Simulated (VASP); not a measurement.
# Band structure of Mg₂Si, by element

Mg₂Si in the cubic space group Fm3̄m, a = 6.350 Å. A TB-mBJ calculation by VASP (a plane-wave cutoff of 350 eV and 6 × 6 × 6 k-points). The size of the dots shows how much of each state lies on each element, as shares of the weight projected on atoms.

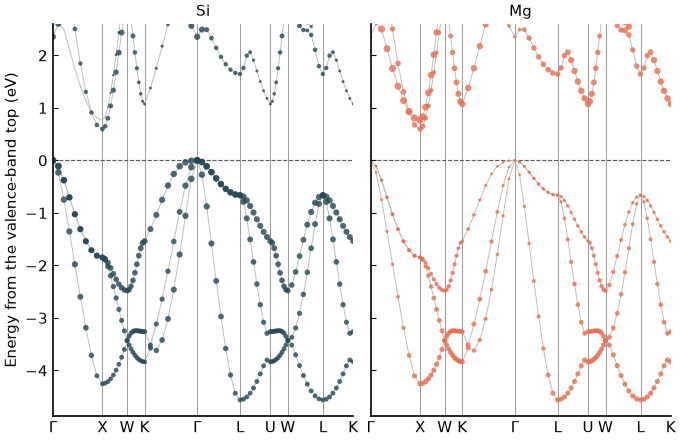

At the valence-band top, at Γ, 88 % of the weight lies on Si and 12 % on Mg. At the conduction-band bottom, at X, 58 % of the weight lies on Mg and 42 % on Si. Along this path the valence-band top lies at Γ and the conduction-band bottom at X. The gap between them is 0.59 eV and indirect; the smallest vertical gap is 2.31 eV, at L.

The run (VASP, SCF and bands, TB-mBJ, Mg2Si, 3 atoms, k-mesh 6×6×6, cutoff 350 eV) took 27 s on 4 MPI ranks of Intel Xeon Platinum 8375C at 2.90GHz (Ice Lake), shared host.
